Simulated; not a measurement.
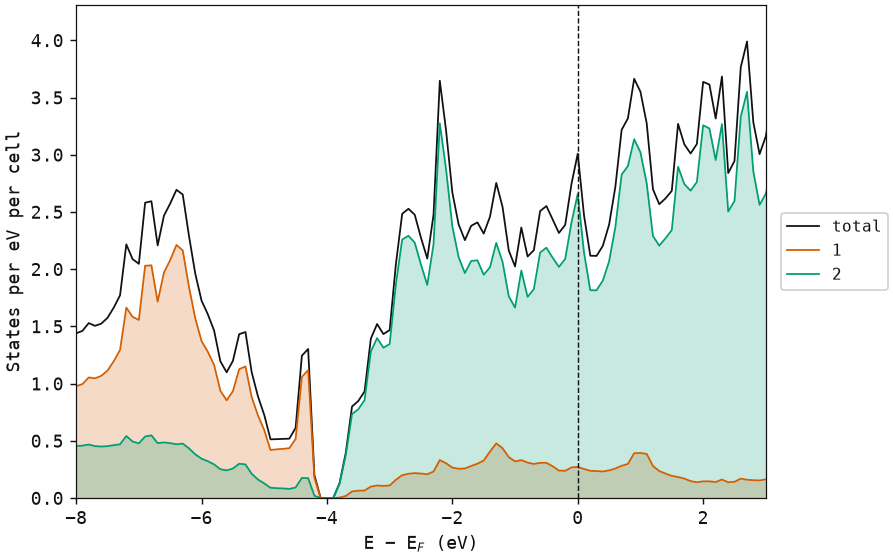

Density of states. Energies are counted from the Fermi level. The partial curves are projected on atomic shells.

The material is a slab of Sn, 4 atoms in the cell, the (1 0 1) slab of Sn, cut from the database cell, not relaxed.

Method: PBE, all-electron LAPW, no spin polarisation, no spin-orbit coupling, 9×9×1 k mesh in the self-consistent step, Fermi-Dirac smearing of 0.05 eV.

Question: Assign each number in the legend. The candidates: Sn p, Sn s.

Answer: 1 is Sn s; 2 is Sn p.

Question: Metal or insulator, and how many states lie at the Fermi level?

Answer: It is a metal. The density of states at the Fermi level is about 2.5 per eV and cell (mean within 0.25 eV), or 0.64 per atom.

The density of states comes from the program's own step for it, whose mesh and broadening can differ from those of the self-consistent step. Spin-orbit coupling is left out, which matters for Sn.

Time and hardware: the run behind this (4 atoms in its input) took 46 s on 4 threads of Intel Xeon at 2.5 GHz (Skylake/Cascade Lake), with a peak memory of 0.55 GiB. The host was shared, and the program was a development build.
